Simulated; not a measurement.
**Charge state 0 of In_Mg in MgF2 (P4_2/mnm)**

One charge state (0) of a substitutional impurity in MgF2 (P4_2/mnm), run in a cell of 72 host atoms with 1 Mg taken out and 1 In put in.

Calculated with an electronic-structure code; plane-wave PAW DFT, PBEsol; relaxation and single points of a defect supercell.

## Step 1: The starting structure

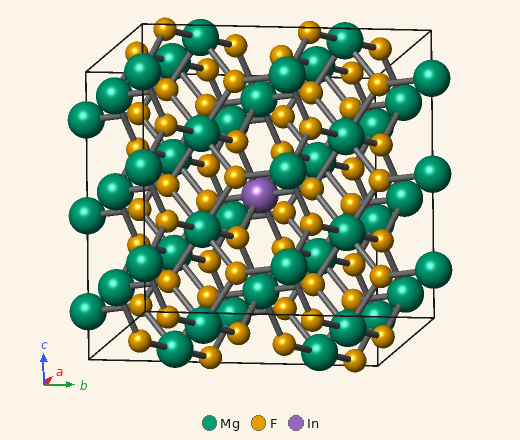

Start, viewed slightly off an axis; magnesium teal, fluorine orange, indium purple. Some periodic images of atoms are drawn too.

The cell holds 72 atoms: 23 Mg, 48 F and 1 In. Its edges and angles: a = 9.279 Å, b = 9.279 Å, c = 9.191 Å, α = 90.0°, β = 90.0°, γ = 90.0°. It derives from MgF2 (space group P4_2/mnm). Nearest the centre at fractional (0.500, 0.500, 0.667): In68 at 0.00 Å, F15 at 1.99 Å, F71 at 1.99 Å, F28 at 2.00 Å, F54 at 2.00 Å, F34 at 2.00 Å, F48 at 2.00 Å, Mg62 at 3.06 Å.

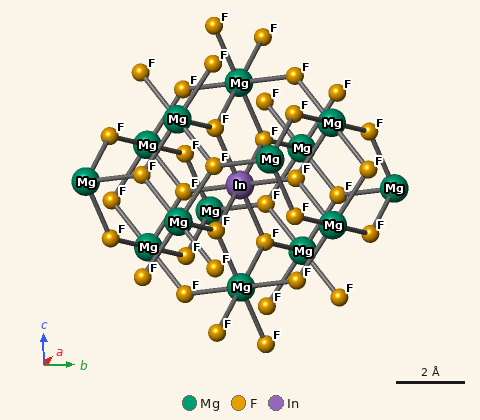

The atoms within 5 Å of the centre.

Known beforehand: the electronic dielectric constant, (2.03, 2.03, 2.06), and the static one, (5.73, 5.73, 4.84), from a response run on this crystal (DFPT, PBEsol) at that run's own cell.

The cell's shortest repeat is 9.2 Å.

Spin is on, and the cell's moment is fixed at 1 μB.

## Step 2: Geometry, PBEsol

Random displacements of about 0.05 Å break the site symmetry at the start, so that the relaxation can reach a distorted minimum if there is one. Forces are taken at one point at (¼, ¼, ¼). The electron count is odd, so at least one spin is unpaired; this run locks the moment at 1 μB.

File q0_M1.relax/input.yaml:

```yaml
crystal:
  lattice:
    - [9.27873723, 0.0, 0.0]
    - [0.0, 9.27873723, 0.0]
    - [0.0, 0.0, 9.19092355]
  atoms:
    - { symbol: Mg, position: [0.25, 0.25, 0.16666667] }
    - { symbol: Mg, position: [0.0, 0.0, 0.0] }
    - { symbol: F, position: [0.34826869, 0.34826869, 0.0] }
    - { symbol: F, position: [0.40173131, 0.09826869, 0.16666667] }
    - { symbol: F, position: [0.15173131, 0.15173131, 0.0] }
    - { symbol: F, position: [0.09826869, 0.40173131, 0.16666667] }
    - { symbol: Mg, position: [0.25, 0.25, 0.5] }
    - { symbol: Mg, position: [0.0, 0.0, 0.33333333] }
    - { symbol: F, position: [0.34826869, 0.34826869, 0.33333333] }
    - { symbol: F, position: [0.40173131, 0.09826869, 0.5] }
    - { symbol: F, position: [0.15173131, 0.15173131, 0.33333333] }
    - { symbol: F, position: [0.09826869, 0.40173131, 0.5] }
    - { symbol: Mg, position: [0.25, 0.25, 0.83333333] }
    - { symbol: Mg, position: [0.0, 0.0, 0.66666667] }
    - { symbol: F, position: [0.34826869, 0.34826869, 0.66666667] }
    - { symbol: F, position: [0.40173131, 0.09826869, 0.83333333] }
    - { symbol: F, position: [0.15173131, 0.15173131, 0.66666667] }
    - { symbol: F, position: [0.09826869, 0.40173131, 0.83333333] }
    - { symbol: Mg, position: [0.25, 0.75, 0.16666667] }
    - { symbol: Mg, position: [0.0, 0.5, 0.0] }
    - { symbol: F, position: [0.34826869, 0.84826869, 0.0] }
    - { symbol: F, position: [0.40173131, 0.59826869, 0.16666667] }
    - { symbol: F, position: [0.15173131, 0.65173131, 0.0] }
    - { symbol: F, position: [0.09826869, 0.90173131, 0.16666667] }
    - { symbol: Mg, position: [0.25, 0.75, 0.5] }
    - { symbol: Mg, position: [0.0, 0.5, 0.33333333] }
    - { symbol: F, position: [0.34826869, 0.84826869, 0.33333333] }
    - { symbol: F, position: [0.40173131, 0.59826869, 0.5] }
    - { symbol: F, position: [0.15173131, 0.65173131, 0.33333333] }
    - { symbol: F, position: [0.09826869, 0.90173131, 0.5] }
    - { symbol: Mg, position: [0.25, 0.75, 0.83333333] }
    - { symbol: Mg, position: [0.0, 0.5, 0.66666667] }
    - { symbol: F, position: [0.34826869, 0.84826869, 0.66666667] }
    - { symbol: F, position: [0.40173131, 0.59826869, 0.83333333] }
    - { symbol: F, position: [0.15173131, 0.65173131, 0.66666667] }
    - { symbol: F, position: [0.09826869, 0.90173131, 0.83333333] }
    - { symbol: Mg, position: [0.75, 0.25, 0.16666667] }
    - { symbol: Mg, position: [0.5, 0.0, 0.0] }
    - { symbol: F, position: [0.84826869, 0.34826869, 0.0] }
    - { symbol: F, position: [0.90173131, 0.09826869, 0.16666667] }
    - { symbol: F, position: [0.65173131, 0.15173131, 0.0] }
    - { symbol: F, position: [0.59826869, 0.40173131, 0.16666667] }
    - { symbol: Mg, position: [0.75, 0.25, 0.5] }
    - { symbol: Mg, position: [0.5, 0.0, 0.33333333] }
    - { symbol: F, position: [0.84826869, 0.34826869, 0.33333333] }
    - { symbol: F, position: [0.90173131, 0.09826869, 0.5] }
    - { symbol: F, position: [0.65173131, 0.15173131, 0.33333333] }
    - { symbol: F, position: [0.59826869, 0.40173131, 0.5] }
    - { symbol: Mg, position: [0.75, 0.25, 0.83333333] }
    - { symbol: Mg, position: [0.5, 0.0, 0.66666667] }
    - { symbol: F, position: [0.84826869, 0.34826869, 0.66666667] }
    - { symbol: F, position: [0.90173131, 0.09826869, 0.83333333] }
    - { symbol: F, position: [0.65173131, 0.15173131, 0.66666667] }
    - { symbol: F, position: [0.59826869, 0.40173131, 0.83333333] }
    - { symbol: Mg, position: [0.75, 0.75, 0.16666667] }
    - { symbol: Mg, position: [0.5, 0.5, 0.0] }
    - { symbol: F, position: [0.84826869, 0.84826869, 0.0] }
    - { symbol: F, position: [0.90173131, 0.59826869, 0.16666667] }
    - { symbol: F, position: [0.65173131, 0.65173131, 0.0] }
    - { symbol: F, position: [0.59826869, 0.90173131, 0.16666667] }
    - { symbol: Mg, position: [0.75, 0.75, 0.5] }
    - { symbol: Mg, position: [0.5, 0.5, 0.33333333] }
    - { symbol: F, position: [0.84826869, 0.84826869, 0.33333333] }
    - { symbol: F, position: [0.90173131, 0.59826869, 0.5] }
    - { symbol: F, position: [0.65173131, 0.65173131, 0.33333333] }
    - { symbol: F, position: [0.59826869, 0.90173131, 0.5] }
    - { symbol: Mg, position: [0.75, 0.75, 0.83333333] }
    - { symbol: In, position: [0.5, 0.5, 0.66666667] }
    - { symbol: F, position: [0.84826869, 0.84826869, 0.66666667] }
    - { symbol: F, position: [0.90173131, 0.59826869, 0.83333333] }
    - { symbol: F, position: [0.65173131, 0.65173131, 0.66666667] }
    - { symbol: F, position: [0.59826869, 0.90173131, 0.83333333] }
  host:
    repeats: [2, 2, 3]
    atoms:
      - { symbol: Mg, position: [0.5, 0.5, 0.5] }
      - { symbol: Mg, position: [0.0, 0.0, 0.0] }
      - { symbol: F, position: [0.69653738, 0.69653738, 0.0] }
      - { symbol: F, position: [0.80346262, 0.19653738, 0.5] }
      - { symbol: F, position: [0.30346262, 0.30346262, 0.0] }
      - { symbol: F, position: [0.19653738, 0.80346262, 0.5] }
basis:
  ecutwfc: 420
  xc_grid: 2
hamiltonian:
  xc: pbesol
  pseudopotentials: { kind: paw, paw: { folder: soft_1 }, xc_functional: pbe }
kpoints:
  mp_grid: { grid: [1, 1, 1], shift: [0.25, 0.25, 0.25] }
magnetization:
  spin_polarized: true
  initial_magnetization: 1
  spin_locking: { lock_magnetization: hard }
scf:
  occupations: { method: fixed }
  max_iter: 60
output:
  forces: true
  charged_corrections:
    epsilon: [2.03, 2.03, 2.06]
    static_epsilon: [5.73, 5.73, 4.84]
    defect_position: [0.5, 0.5, 0.666667]
relax:
  f_tol: 0.02
  max_steps: 80
  random_displacement: { amplitude: 0.05, seed: 4334 }
checkpoint:
  write: "../q0_M1.relax.run"
  compress: false
  write_wavefunctions: true
  write_every: 100000
```

The run is started by

```
dft run input.yaml --threads 4 --pin off --max-ram 7536MiB --backend cpu --events-out ev --progress --plain --runs-dir out
```

Numbers of over 12 decimals in the logs are rounded to 6 here.

What it wrote:

```text
[... repeated set-up lines and file paths are left out, and long positions are rounded to six places ...]
Engine: dft, aarch64-unknown-linux-gnu
Pseudopotentials: kind: paw
Pseudopotential: Mg, paw, valence charge 10, recommended cutoff 420 eV (normal), soft_1/Mg.paw
Pseudopotential: F, paw, valence charge 7, recommended cutoff 420 eV (normal), soft_1/F.paw
Pseudopotential: In, paw, valence charge 13, recommended cutoff 420 eV (normal), soft_1/In.paw
Functional definition: PBEsol
  exchange = pbesol_x
  correlation = pbesol_c
Crystal: 72 atoms, lattice volume = 791.292 Å³
Basis set: ecut = 420 eV, 15483 PW (Γ), exchange–correlation on 128×128×128 points (8 copies of the dense FFT grid, shifted against one another)
Bands: 362, of which v1, the nominal top of the filled ones, is band 290 counted from 1 (289 counted from 0)
Symmetry: 1 space group operations
k-points: 1
Non-local potential: Mg, projectors of the file, l = 0: 3, l = 1: 2, l = 2: 1
Non-local potential: F, projectors of the file, l = 0: 2, l = 1: 2, l = 2: 1
Non-local potential: In, projectors of the file, l = 0: 2, l = 1: 2, l = 2: 2, l = 3: 1
PAW form: soft (Blöchl's): semilocal exchange-correlation on the pseudo side does not see the compensation charge
PAW frozen core: Mg, regenerated for the run's functional, and the local potential with it (the file was generated under x = pbe(κ = 0.804, μ = 0.219515), c = pbe(β = 0.066725))
PAW frozen core: F, regenerated for the run's functional, and the local potential with it (the file was generated under x = pbe(κ = 0.804, μ = 0.219515), c = pbe(β = 0.066725))
PAW frozen core: In, regenerated for the run's functional, and the local potential with it (the file was generated under x = pbe(κ = 0.804, μ = 0.219515), c = pbe(β = 0.066725))
PAW one-centre angular grid: Mg, 110 points (default); XC on 64 Gauss nodes
PAW one-centre angular grid: F, 110 points (default); XC on 64 Gauss nodes
PAW one-centre angular grid: In, 590 points (default); XC on 64 Gauss nodes
Initial density: superposition of atomic densities (chi_scale 0.1, normalization cell, long waves kept (reshape's long-wave potential 0.13 eV rms))
Starting moments: Σ|m| = 1 μB on 72 of 72 sites
Initial wavefunctions: pseudopotential atomic-orbital guess
Functional: x = pbesol(κ = 0.804, μ = 0.123457), c = pbesol(β = 0.046)
SCF iter   1: F=—  HF=-88062.073820 eV  |F-HF|=—  |Δ(HF+E_count)|=         —  Δρ=5.93e-2 (↑5.78e-2 ↓5.93e-2)  dr2=7.36e1  dr2_m=3.82e-2  M=1.000 μB ∫|m|=1.006 μB  β_m=0.30  ethr=3.10e-3  ⟨swp⟩=5.0  Hψ=2438  notcnv=0  defer=138
preconditioner: auto → Resta (q_TF=auto, 2.590 Å⁻¹)  ε∞=3.6  [insulator: Δε(μ)=1.103 eV  Ē_g=14.284 eV  n_scr=250 (ndim 8)  ℏωp=22.8 eV  f_vac=0.003  ε∞_Penn≈3.6]
spin=Collinear: Resta preconditioning applied to the charge; magnetization (m = ρ↑ − ρ↓) channel mixes plain (no charge-response kernel on spin).
SCF iter   2: F=—  HF=-88045.017906 eV  |F-HF|=—  |Δ(HF+E_count)|=    1.71e1  Δρ=3.50e-2 (↑3.37e-2 ↓3.50e-2)  dr2=2.96e1  dr2_m=1.99e-2  M=1.000 μB ∫|m|=1.011 μB  β_m=0.50  ethr=3.10e-3  ⟨swp⟩=2.0  Hψ=1315  notcnv=0  defer=137
SCF iter   3: F=—  HF=-88036.586028 eV  |F-HF|=—  |Δ(HF+E_count)|=    8.43e0  Δρ=1.01e-2 (↑9.69e-3 ↓1.01e-2)  dr2=3.72e0  dr2_m=1.83e-3  M=1.000 μB ∫|m|=1.032 μB  β_m=0.64  ethr=3.10e-3  ⟨swp⟩=3.0  Hψ=1535  notcnv=0  defer=138
SCF iter   4: F=—  HF=-88035.620348 eV  |F-HF|=—  |Δ(HF+E_count)|=   9.66e-1  Δρ=2.36e-3 (↑2.36e-3 ↓2.34e-3)  dr2=2.14e-1  dr2_m=1.83e-4  M=1.000 μB ∫|m|=1.043 μB  β_m=0.73  ethr=6.43e-4  ⟨swp⟩=3.5  Hψ=1250  notcnv=0  defer=138
SCF iter   5: F=—  HF=-88035.617054 eV  |F-HF|=—  |Δ(HF+E_count)|=   3.29e-3  Δρ=8.34e-4 (↑8.34e-4 ↓8.30e-4)  dr2=1.67e-2  dr2_m=2.38e-5  M=1.000 μB ∫|m|=1.046 μB  β_m=0.87  ethr=3.69e-5  ⟨swp⟩=3.5  Hψ=1171  notcnv=0  defer=141
SCF iter   6: F=—  HF=-88035.630540 eV  |F-HF|=—  |Δ(HF+E_count)|=   1.35e-2  Δρ=5.03e-4 (↑5.03e-4 ↓4.88e-4)  dr2=4.46e-3  dr2_m=4.86e-6  M=1.000 μB ∫|m|=1.045 μB  β_m=0.74  ethr=2.89e-6  ⟨swp⟩=2.5  Hψ=985  notcnv=0  defer=141
SCF iter   7: F=—  HF=-88035.631942 eV  |F-HF|=—  |Δ(HF+E_count)|=   1.40e-3  Δρ=1.00e-4 (↑1.00e-4 ↓9.57e-5)  dr2=2.15e-4  dr2_m=4.78e-7  M=1.000 μB ∫|m|=1.045 μB  β_m=0.86  ethr=7.70e-7  ⟨swp⟩=2.0  Hψ=1146  notcnv=0  defer=141
SCF iter   8: F=—  HF=-88035.632242 eV  |F-HF|=—  |Δ(HF+E_count)|=   3.00e-4  Δρ=2.49e-5 (↑2.48e-5 ↓2.49e-5)  dr2=1.44e-5  dr2_m=4.95e-8  M=1.000 μB ∫|m|=1.045 μB  β_m=0.85  ethr=3.71e-8  ⟨swp⟩=2.0  Hψ=982  notcnv=0  defer=141
SCF iter   9: F=-88035.632255 eV  HF=-88035.632255 eV  |F-HF|=4.18e-7  |Δ(HF+E_count)|=   1.24e-5  Δρ=9.25e-6 (↑9.11e-6 ↓9.25e-6)  dr2=1.77e-6  dr2_m=5.82e-9  M=1.000 μB ∫|m|=1.045 μB  ethr=1.73e-9  ⟨swp⟩=4.0  Hψ=1857  notcnv=0
SCF 1 converged in 9 iterations: F = -88035.632255 eV  dr2 = 1.77e-6
  greatest PAW one-centre occupation: 1.000 electrons in one spin orbital (limit 2), on the Mg atom at site 48 (counted from 0), in its partial waves of l = 0
relax step   1: F+E_penalty+E_count = -88035.63225525 eV  Δ(F+E_penalty+E_count) = +0.000e0 eV  max|allowed force component| = 2.965e0 eV/Å  Δτ_max = 0.0000 Å  (9 SCF iters, dr2 threshold 1.00e-5 eV, accepted)
[... the SCF cycles and remarks between the steps are left out from here to the last step ...]
relax step   2: F+E_penalty+E_count = -88037.42707841 eV  Δ(F+E_penalty+E_count) = -1.795e0 eV  max|allowed force component| = 1.551e0 eV/Å  Δτ_max = 0.1186 Å  (5 SCF iters, dr2 threshold 1.00e-4 eV, accepted)
relax step   3: F+E_penalty+E_count = -88038.39529342 eV  Δ(F+E_penalty+E_count) = -9.682e-1 eV  max|allowed force component| = 3.545e-1 eV/Å  Δτ_max = 0.2000 Å  (6 SCF iters, dr2 threshold 1.00e-4 eV, accepted)
relax step   4: F+E_penalty+E_count = -88038.46311151 eV  Δ(F+E_penalty+E_count) = -6.782e-2 eV  max|allowed force component| = 2.947e-2 eV/Å  Δτ_max = 0.0285 Å  (5 SCF iters, dr2 threshold 7.85e-6 eV, accepted)
SCF iter   1: F=—  HF=-88038.462126 eV  |F-HF|=—  |Δ(HF+E_count)|=         —  Δρ=2.73e-4 (↑2.52e-4 ↓2.73e-4)  dr2=1.01e-3  dr2_m=2.35e-5  M=1.000 μB ∫|m|=1.062 μB  β_m=0.30  ethr=1.49e-6  ⟨swp⟩=4.0  Hψ=1417  notcnv=0  defer=141
SCF iter   2: F=—  HF=-88038.462010 eV  |F-HF|=—  |Δ(HF+E_count)|=   1.16e-4  Δρ=1.91e-4 (↑1.75e-4 ↓1.91e-4)  dr2=4.74e-4  dr2_m=1.13e-5  M=1.000 μB ∫|m|=1.062 μB  β_m=0.62  ethr=1.75e-7  ⟨swp⟩=2.0  Hψ=929  notcnv=0  defer=137
SCF iter   3: F=—  HF=-88038.461936 eV  |F-HF|=—  |Δ(HF+E_count)|=   7.46e-5  Δρ=2.24e-5 (↑2.24e-5 ↓2.23e-5)  dr2=9.47e-6  dr2_m=1.24e-7  M=1.000 μB ∫|m|=1.062 μB  β_m=0.68  ethr=8.18e-8  ⟨swp⟩=2.0  Hψ=1041  notcnv=0  defer=134
SCF iter   4: F=—  HF=-88038.463793 eV  |F-HF|=—  |Δ(HF+E_count)|=   1.86e-3  Δρ=1.16e-5 (↑1.11e-5 ↓1.16e-5)  dr2=2.23e-6  dr2_m=6.82e-9  M=1.000 μB ∫|m|=1.062 μB  β_m=0.63  ethr=1.64e-9  ⟨swp⟩=2.0  Hψ=1123  notcnv=0  defer=134
SCF iter   5: F=—  HF=-88038.463793 eV  |F-HF|=—  |Δ(HF+E_count)|=   1.44e-7  Δρ=2.46e-6 (↑2.40e-6 ↓2.46e-6)  dr2=1.35e-7  dr2_m=1.39e-9  M=1.000 μB ∫|m|=1.062 μB  β_m=0.81  ethr=3.85e-10  ⟨swp⟩=2.0  Hψ=985  notcnv=0  defer=134
SCF iter   6: F=-88038.463793 eV  HF=-88038.463793 eV  |F-HF|=2.71e-9  |Δ(HF+E_count)|=   8.02e-8  Δρ=8.87e-7 (↑8.51e-7 ↓8.87e-7)  dr2=1.47e-8  dr2_m=7.36e-11  M=1.000 μB ∫|m|=1.062 μB  ethr=1.73e-11  ⟨swp⟩=3.0  Hψ=1870  notcnv=0
SCF 5 converged in 6 iterations: F = -88038.463793 eV  dr2 = 1.47e-8
relax step   5: F+E_penalty+E_count = -88038.46379262 eV  Δ(F+E_penalty+E_count) = -6.811e-4 eV  max|allowed force component| = 5.941e-3 eV/Å  Δτ_max = 0.0056 Å  (6 SCF iters, accepted)
NSCF: frozen V_eff on 1 k-points
the band table was solved once a step of the walk had ended and its energy, with any forces and stress, was formed, with the checks that follow a solve (3054 applications of the Hamiltonian). They found nothing against the state; [...]
SCF converged after 6 iterations
Stability checked in part: among states of this total moment the steps that led to this state did not find it unstable. No probe was made; neither looks for a lower state of another moment (fixed_total_moment; see scf.lower_state_search)
Magnetization: 1.0000 μB (290.0000 up, 289.0000 down)
Absolute magnetization: 1.0316 μB (∫|ρ↑−ρ↓|, with the PAW one-centre terms)
Spin contamination: 0.0006 ħ² per cell (⟨S²⟩ above its minimum at these occupations)
Per-site moments (μB) at R_I (Å): [(9.497649968776926e-5, 0.819609), (2.05647726703118e-5, 0.814003), (0.00100566, 0.820600), [... 69 left out ...]
Free energy (F): -88038.463793 eV
Harris-Foulkes:  -88038.463793 eV  (|F-HF|=2.71e-9)
Internal energy: -88038.463793 eV  (E = F + TS)
E sigma→0 (E₀):  -88038.463793 eV
Fermi energy:    7.227540 (↑ 7.227540, ↓ 2.335978) eV
--- Per-component energies (eV) ---
  E_band       = -9498.308783
  E_kinetic    = 11403.517748
  E_local      = -65616.898099  (includes V_loc(G=0)·N_el)
  E_nonlocal   = 9024.488941
  E_hartree    = 23027.462824
  E_xc         = -4424.850966
  E_vxc        = -5622.011294  (∫ρ·V_xc dr)
  E_paw        = -20321.475969  (= ΣΔE_a)
  E_vpaw       = -4742.358537  (= ΣTr[D̂ρ^β])
  E_aug_tail   = 0.029048  (compensation charges beyond the density's cutoff)
  E_ewald      = -41134.364305
  E_core_change = 3.626985  (= ΣΔE_core)
  E_smearing   = -0.000000  (= −TS)
  E_closure    = -0.000000  (closes the sum)
  Σ components = -88038.463793   (vs F -88038.463793, Δ=0.00e0)
--- Forces (eV/Å), atoms counted from 1 ---
  atom   1  Mg     0.00032847     0.00070443    -0.00019695
  atom   2  Mg     0.00082832    -0.00073161    -0.00029508
  [... 12 atoms left out ...]
  atom  15  F      0.00058533    -0.00047386     0.00057799
  [... 12 atoms left out ...]
  atom  28  F      0.00169389    -0.00184883     0.00150147
  [... 5 atoms left out ...]
  atom  34  F      0.00061768    -0.00062715    -0.00083884
  atom  35  F      0.00032309    -0.00031076     0.00001640
  [... 12 atoms left out ...]
  atom  48  F      0.00118918    -0.00112321    -0.00211219
  [... 5 atoms left out ...]
  atom  54  F      0.00103987    -0.00182156     0.00203815
  [... 1 atom left out ...]
  atom  56  Mg    -0.00001461    -0.00048465    -0.00397862
  [... 5 atoms left out ...]
  atom  62  Mg    -0.00081038     0.00101568     0.00389729
  [... 5 atoms left out ...]
  atom  68  In    -0.00552993     0.00594178    -0.00007610
  [... 2 atoms left out ...]
  atom  71  F      0.00069089    -0.00061949    -0.00000878
  [... 1 atom left out ...]
  max |Σ_I F_I| component: 8.10e-5 eV/Å
--- Band table (eV) ---
  k-point 0 ↑: bands = ["-68.0561", "-68.0559", "-67.9961", "-67.9960", [... 354 left out ...] "18.0323", "18.0697", "18.0761", "18.1265"]
  k-point 0 ↓: bands = ["-68.0560", "-68.0558", "-67.9955", "-67.9953", [... 354 left out ...] "18.0392", "18.0954", "18.0978", "18.1368"]
--- Relaxed structure (5 steps of the walk, 5 accepted, 0 SCFs on fresh bases) ---
  F+E_penalty+E_count = -88038.46379262 eV   max|allowed force component| = 5.941e-3 eV/Å
  atoms:
    - { symbol: Mg, position: [0.250304, 0.250565, 0.167040] }
    - { symbol: Mg, position: [-0.000325, -0.000315, 0.002142] }
    [... 12 atoms left out ...]
    - { symbol: F, position: [0.332569, 0.334123, 0.667020] }
    [... 12 atoms left out ...]
    - { symbol: F, position: [0.393592, 0.605820, 0.476720] }
    [... 5 atoms left out ...]
    - { symbol: F, position: [0.393574, 0.605777, 0.857324] }
    - { symbol: F, position: [0.153120, 0.651056, 0.667045] }
    [... 12 atoms left out ...]
    - { symbol: F, position: [0.606402, 0.393050, 0.474935] }
    [... 5 atoms left out ...]
    - { symbol: F, position: [0.606400, 0.393084, 0.859144] }
    [... 1 atom left out ...]
    - { symbol: Mg, position: [0.499450, 0.499924, 0.007321] }
    [... 5 atoms left out ...]
    - { symbol: Mg, position: [0.499479, 0.499901, 0.326760] }
    [... 5 atoms left out ...]
    - { symbol: In, position: [0.500987, 0.498357, 0.667029] }
    [... 2 atoms left out ...]
    - { symbol: F, position: [0.665191, 0.666814, 0.667045] }
    [... 1 atom left out ...]
```

Wall time 2.3 min (4 threads of Arm Neoverse V1, shared host); peak memory 3.2 GiB; 8.9 min of CPU time.

[end of part 1 of 2]

[Logs are printed without paths, hosts, clocks, repeated set-up lines and the standing remarks that a program may print on its own settings, such as how far it seeks lower states.]

[Hosts, paths, dates, database ids (printed as entryN), source tags and the programs' standing remarks are cut or masked in the printed files.]

[A defect's name tells the site on which it was built; relaxed atoms can leave that site.]

[For some hosts the program warned that the k-mesh of the response run may be too coarse for force constants and the static dielectric constant; such warnings are not shown here.]
